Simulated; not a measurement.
# K on the Zn site in ZnS: how the atoms around it move

K on the Zn site in ZnS, a crystal with space group F4̄3m: charge state −1, in a supercell of 54 atoms. The atoms were relaxed with r²SCAN.

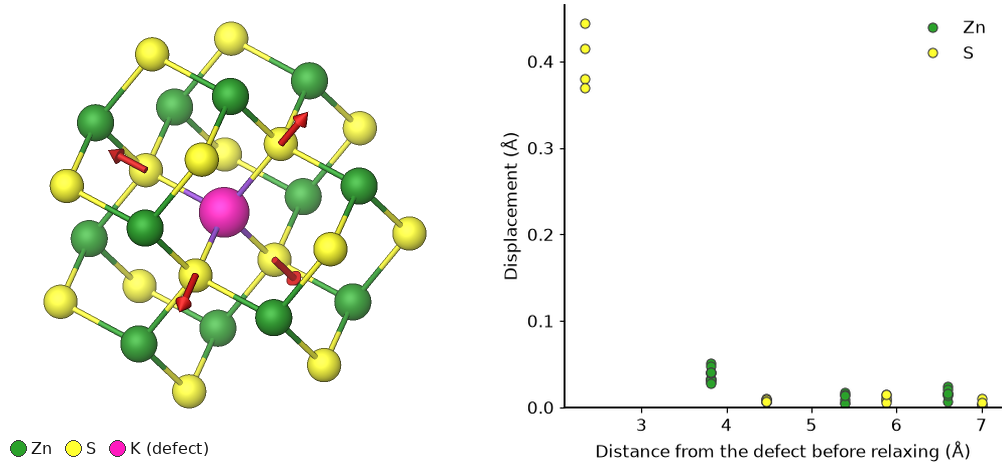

Left: the surroundings of the defect before relaxing, with arrows 3 times as long as the displacements. Right: how far each other atom moves.

The nearest neighbours of the K atom are four S. Their distance from it grows from 2.33 to 2.74 Å on average. The largest displacement of another atom is 0.44 Å; beyond 5.7 Å, half the shortest distance between a defect and its periodic image, no atom moves by more than 0.03 Å.

Cost of the run (relaxation of atoms, r2SCAN, KZn26S27, 54 atoms, charge -1, k-mesh 1×1×1, cutoff 500 eV): 3.2 min of wall time on 4 threads of Arm Neoverse V1, shared host.
